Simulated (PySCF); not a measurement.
# SF2 (sulfur difluoride): a chain of runs

We compute a geometry optimisation (HF-D3(BJ)/jorge-DZP-DKH), then the harmonic vibrations, then the energy (XLYP-D4/STO-6G), then the excited states (ADC(2)/SBKJC) of SF2 (sulfur difluoride). Input form: a Python script.

The results are computed with PySCF 2.14.0.

**Experimental background.**

NIST CCCBDB quotes, for the gas: dipole moment 1.05 D.

How close the calculation comes is told below.

## Step 1: The molecule

The species is SF2 (3 atoms), meant as a singlet with charge 0. SMILES: `FSF`. All atoms were displaced at random from a relaxed shape. The run starts from this shape.

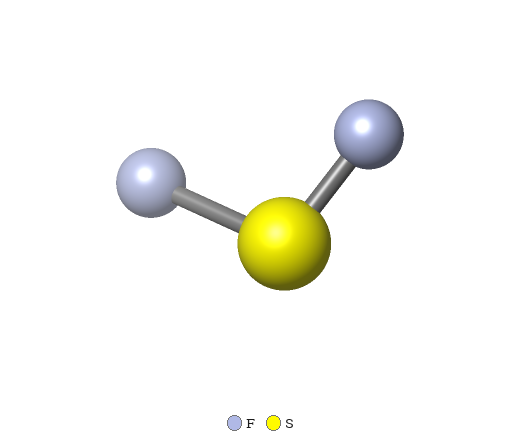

Viewed from a chosen angle; fluorine light blue, sulfur yellow.

## Step 2: A structure relaxation at HF-D3(BJ)/jorge-DZP-DKH (sfX2C) (run 1)

The input, run.py:

```python
# sulfur difluoride
from pyscf import gto
from pyscf.geomopt.geometric_solver import kernel as optimise

mol = gto.Mole()
mol.atom = [
    ('F', (0.533523, 1.140014, 0.512247)),
    ('S', (-0.556624, 0.010906, -0.384104)),
    ('F', (0.080711, -1.275968, -0.150747)),
]
mol.basis = 'jorge-dzp-dkh'
mol.max_memory = 1860
mol.charge = 0
mol.verbose = 3
mol.build()

calc0 = mol.RHF()
calc0 = calc0.sfx2c1e()
calc0.disp = 'd3bj'
converged, mol_eq = optimise(calc0, maxsteps=100, convergence_set='GAU_TIGHT')
print('converged:', converged)
print(mol_eq.tostring())

calc0.reset(mol_eq)
mol = mol_eq
calc0.kernel()
energy = calc0.e_tot
print('E(%s) = %.9f' % ('HF', energy))
```

Launch:

```console
$ OMP_NUM_THREADS=1 python run.py
```

Standard output:

```text
convergence_set           GAU_TIGHT
[... 19 lines left out ...]
> Convergence Criteria:
[... 15 lines left out ...]
WARN: Mole.unit (angstrom) is changed to Bohr
[... 9 lines left out ...]
Step    0 : Gradient = 1.381e-01/1.767e-01 (rms/max) Energy = -597.6045162495
[... 25 lines left out ...]
converged SCF energy = -597.639904200875
[... 33 lines left out ...]
converged SCF energy = -597.640950236169
[... 33 lines left out ...]
converged SCF energy = -597.640951926445
[... 26 lines left out ...]
Converged! =D
[... 1 line left out ...]
converged: True
F           0.48196370        1.02255144        0.46028940
S          -0.56270086        0.13514027       -0.36961314
F           0.13834716       -1.28273971       -0.11328026
converged SCF energy = -597.640951926635
E(HF) = -597.640951927
```

It took 7.8 s on 1 thread of Arm Neoverse V2, shared host; peak memory 0.16 GiB.

Steps, from the record of the run:

```csv
step,energy from the first frame kept (eV),largest force (eV/Å)
0,0.0000,9.0874
1,-0.8750,3.1215
2,-0.9630,1.4832
3,-0.9901,0.3224
4,-0.9914,0.0512
5,-0.9915,0.0040
6,-0.9915,0.0005
7,-0.9915,0.0000
```

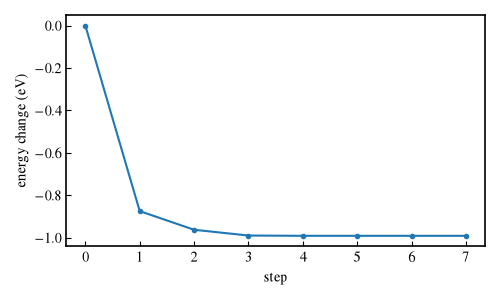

Energy along the run.

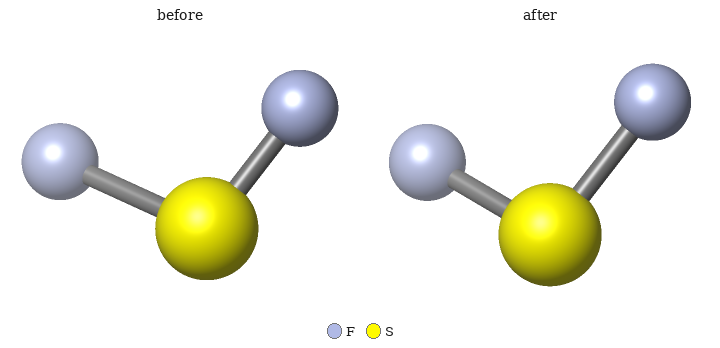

Before and after, at one scale.

After the run. Bond lengths: F1–S2 1.602 Å, S2–F3 1.602 Å. Angles: F1–S2–F3 97.0°.

## Step 3: Vibrational wavenumbers at HF-D3(BJ)/jorge-DZP-DKH (sfX2C) (run 2)

The input, job.py:

```python
# sulfur difluoride
from pyscf import gto, scf, symm
from pyscf.hessian import thermo

molecule = gto.Mole()
molecule.atom = [
    ('F', (0.571287, 1.031256, 0.535352)),
    ('S', (-0.473379, 0.143845, -0.294550)),
    ('F', (0.227669, -1.274035, -0.038218)),
]
molecule.max_memory = 1860
molecule.basis = 'jorge-dzp-dkh'
molecule.verbose = 3
molecule.build()

mf = scf.RHF(molecule)
mf = mf.sfx2c1e()
mf.disp = 'd3bj'
mf.kernel()

etot = mf.e_tot
print('E(%s) = %.9f' % ('HF', etot))
hess = mf.Hessian().kernel()
modes = thermo.harmonic_analysis(molecule, hess)
thermo.dump_normal_mode(molecule, modes)
symm.geom.TOLERANCE = 1e-3  # for the symmetry number
th = thermo.thermo(mf, modes['freq_au'], 1200, 101325)
thermo.dump_thermo(molecule, th)
```

Launch:

```console
$ OMP_NUM_THREADS=1 python job.py
```

Standard output:

```text
converged SCF energy = -597.640951926702
E(HF) = -597.640951927

WARN: DFTD3 does not support analytical Hessian, using finite difference

WARN: Mole.unit (angstrom) is changed to Bohr

Mode                                 0                   1                   2
Irrep
Freq [cm^-1]                      378.0590            885.5613            911.8784
Reduced mass [au]                  20.4277             22.6901             22.3774
Force const [Dyne/A]                1.7202             10.4839             10.9631
Char temp [K]                     543.9427           1274.1256           1311.9900
Normal mode                   x     y     z       x     y     z       x     y     z
       0   F                -0.03  0.14  0.00    0.08  0.07  0.07    0.09  0.07  0.07
       1   S                 0.06 -0.02  0.04   -0.02 -0.11 -0.03   -0.09  0.03 -0.06
       2   F                -0.07 -0.11 -0.06   -0.06  0.11 -0.02    0.06 -0.11  0.02
temperature 1200.0000 [K]
pressure 101325.00 [Pa]
Rotational constants [GHz] 25.78423 9.23422 6.79920
Symmetry number 2
Zero-point energy (ZPE) 0.00496 [Eh]   13012.372 [J/mol]
                           tot       elec      trans        rot        vib
Entropy [J/mol/K]       328.867      0.000    190.686    107.046     31.135
Cv [J/mol/K]             48.226      0.000     12.472     12.472     23.283
Cp [J/mol/K]             56.540      0.000     20.786     12.472     23.283
Internal energy [J/mol]                     14966.028  14966.028  31997.118
Internal energy [Eh]   -597.61736  -597.64095
Enthalpy [J/mol]                            24943.380  14966.028  31997.118
Enthalpy [Eh]          -597.61356
Gibbs free energy [J/mol]                  -203880.005 -113488.971  -5364.472
Gibbs free energy [Eh] -597.76387
```

It took 8.7 s on 1 thread of Arm Neoverse V2, shared host; peak memory 0.18 GiB.

## Step 4: The energy at XLYP-D4/STO-6G (density fitting) (run 3)

The input, input.py:

```python
from pyscf import gto, dft

molecule = gto.M(
    atom='''
F      0.481964     1.022551     0.460289
S     -0.562701     0.135140    -0.369613
F      0.138347    -1.282740    -0.113280
''',
    charge=0,
    max_memory=1860,
    basis='sto-6g',
    verbose=4,
)

calc0 = dft.RKS(molecule)
calc0.xc = 'xlyp'
calc0 = calc0.density_fit()
calc0.disp = 'd4'
calc0.kernel()

etot = calc0.e_tot
print('E(%s) = %.9f' % ('XLYP', etot))
```

Launch:

```console
$ OMP_NUM_THREADS=1 python input.py
```

Standard output:

```text
PySCF version 2.14.0

[INPUT] num. atoms = 3
[INPUT] num. electrons = 34
[INPUT] charge = 0
[INPUT] spin (= nelec alpha-beta = 2S) = 0
[INPUT] symmetry False subgroup None
[INPUT] Mole.unit = angstrom
[INPUT] Symbol           X                Y                Z      unit          X                Y                Z       unit  Magmom
[INPUT]  1 F      0.481964000000   1.022551000000   0.460289000000 AA    0.910779961900   1.932341338400   0.869820148150 Bohr   0.0
[INPUT]  2 S     -0.562701000000   0.135140000000  -0.369613000000 AA   -1.063350780019   0.255377588474  -0.698467342079 Bohr   0.0
[INPUT]  3 F      0.138347000000  -1.282740000000  -0.113280000000 AA    0.261437940155  -2.424027289025  -0.214068175391 Bohr   0.0

[... 43 lines left out ...]
WARN: Even tempered Gaussians are generated as DF auxbasis for  S F
[... 20 lines left out ...]
converged SCF energy = -595.511738873088
E(XLYP) = -595.511738873
```

It took 1.2 s on 1 thread of Arm Neoverse V2, shared host; peak memory 0.16 GiB.

## Step 5: The vertical excitations at ADC(2)/SBKJC (core potential, root kind ee) (run 4)

The input, run.py:

```python
from pyscf import gto, adc

mol = gto.M(
    atom=[
    ('F', (0.481964, 1.022551, 0.460289)),
    ('S', (-0.562701, 0.135140, -0.369613)),
    ('F', (0.138347, -1.282740, -0.113280)),
],
    verbose=4,
    basis='sbkjc',
    ecp='sbkjc',
    max_memory=1860,
    charge=0,
)

mf = mol.RHF()
mf.kernel()

myadc = adc.ADC(mf)
myadc.method = 'adc(2)'

myadc.method_type = 'ee'
e, vec, osc, x = myadc.kernel(nroots=6)

roots = e * 27.211386
print('root  energy (eV)  strength')
for i, (w, f) in enumerate(zip(roots, osc), 1):
    print('%3d %10.4f %10.5f' % (i, w, f))
```

Launch:

```console
$ OMP_NUM_THREADS=1 python run.py
```

Standard output:

```text
PySCF version 2.14.0

[INPUT] num. atoms = 3
[INPUT] num. electrons = 20
[INPUT] charge = 0
[INPUT] spin (= nelec alpha-beta = 2S) = 0
[INPUT] symmetry False subgroup None
[INPUT] Mole.unit = angstrom
[INPUT] Symbol           X                Y                Z      unit          X                Y                Z       unit  Magmom
[INPUT]  1 F      0.481964000000   1.022551000000   0.460289000000 AA    0.910779961900   1.932341338400   0.869820148150 Bohr   0.0
[INPUT]  2 S     -0.562701000000   0.135140000000  -0.369613000000 AA   -1.063350780019   0.255377588474  -0.698467342079 Bohr   0.0
[INPUT]  3 F      0.138347000000  -1.282740000000  -0.113280000000 AA    0.261437940155  -2.424027289025  -0.214068175391 Bohr   0.0

[... 44 lines left out ...]
converged SCF energy = -57.477695233836
[... 20 lines left out ...]
adc(2) root 1  |  Energy (Eh) =   0.2030913556  |  Energy (eV) =   5.52639727  |  Osc. strength = 0.01607279  |  conv = True
[... 1 line left out ...]
adc(2) root 3  |  Energy (Eh) =   0.3328080429  |  Energy (eV) =   9.05616813  |  Osc. strength = 0.04187566  |  conv = True
[... 1 line left out ...]
adc(2) root 5  |  Energy (Eh) =   0.3629511046  |  Energy (eV) =   9.87640261  |  Osc. strength = 0.08826393  |  conv = True
[... 6 lines left out ...]
  6     9.8764    0.08826
```

Run time: 0.98 s. Hardware: 1 thread of Arm Neoverse V2, shared host; peak memory 0.14 GiB.

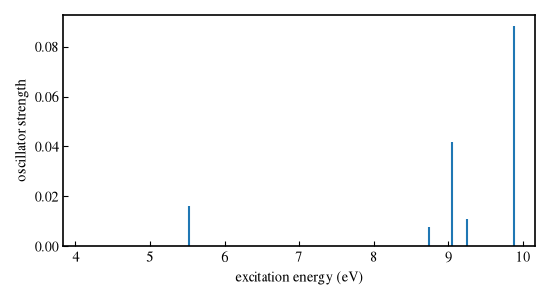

Vertical excitations as sticks.

The roots found:

```csv
excited state,energy (eV),strength
1,4.125,0.0000
2,5.526,0.0161
3,8.744,0.0076
4,9.056,0.0419
5,9.251,0.0109
6,9.876,0.0883
```

## Step 6: Results

| quantity | value |
| --- | --- |
| run 1, HF-D3(BJ)/jorge-DZP-DKH: total energy at the end | -597.64095 Eh |
| run 1, HF-D3(BJ)/jorge-DZP-DKH: dipole moment | 1.94 D |
| run 1, HF-D3(BJ)/jorge-DZP-DKH: HOMO energy | -11.02 eV |
| run 1, HF-D3(BJ)/jorge-DZP-DKH: LUMO energy | 2.53 eV |
| run 1, HF-D3(BJ)/jorge-DZP-DKH: HOMO–LUMO gap | 13.56 eV |
| run 1, HF-D3(BJ)/jorge-DZP-DKH: dispersion energy | -29.75 kJ/mol |
| run 2, HF-D3(BJ)/jorge-DZP-DKH: lowest harmonic wavenumber | 378 cm⁻¹ |
| run 2, HF-D3(BJ)/jorge-DZP-DKH: highest harmonic wavenumber | 912 cm⁻¹ |
| run 2, HF-D3(BJ)/jorge-DZP-DKH: zero-point energy | 13.0 kJ/mol |
| run 2, HF-D3(BJ)/jorge-DZP-DKH: ideal-gas entropy at 1200 K (symmetry number 2 as used) | 78.6 cal/(mol K) |
| run 3, XLYP-D4/STO-6G: total energy | -595.51174 Eh |
| run 3, XLYP-D4/STO-6G: dipole moment | 0.47 D |
| run 3, XLYP-D4/STO-6G: HOMO energy | -0.64 eV |
| run 3, XLYP-D4/STO-6G: LUMO energy | 3.60 eV |
| run 3, XLYP-D4/STO-6G: HOMO–LUMO gap | 4.24 eV |
| run 3, XLYP-D4/STO-6G: dispersion energy | -9.78 kJ/mol |
| run 4, ADC(2)/SBKJC: dipole moment (Hartree–Fock density) | 2.29 D |
| run 4, ADC(2)/SBKJC: HOMO energy (Hartree–Fock orbitals) | -11.82 eV |
| run 4, ADC(2)/SBKJC: LUMO energy (Hartree–Fock orbitals) | 1.67 eV |
| run 4, ADC(2)/SBKJC: HOMO–LUMO gap (Hartree–Fock orbitals) | 13.49 eV |
| run 4, ADC(2)/SBKJC: correlation energy | -250.2 mEh |
| run 4, ADC(2)/SBKJC: lowest excitation energy | 4.13 eV |

What this shows: The optimisation (run 1, HF-D3(BJ)/jorge-DZP-DKH) took 7 steps and changed the energy by -0.991 eV. All 3 modes (run 2, HF-D3(BJ)/jorge-DZP-DKH) are real, so the shape is a minimum at this level. At HF-D3(BJ)/jorge-DZP-DKH: Experiment gives 1.05 D for the dipole moment (NIST CCCBDB), so the computed value is 0.89 D (85 %) too high. Mulliken charges (run 3, XLYP-D4/STO-6G) run from -0.16 on F1 to +0.33 on S2; they depend strongly on the basis. The brightest of the 6 transitions from the ground state lies at 9.88 eV (126 nm, f = 0.088); the lowest, at 4.13 eV, has f = 0.000. Mulliken charges (run 4, ADC(2)/SBKJC) of the mean-field density run from -0.40 on F1 to +0.80 on S2.
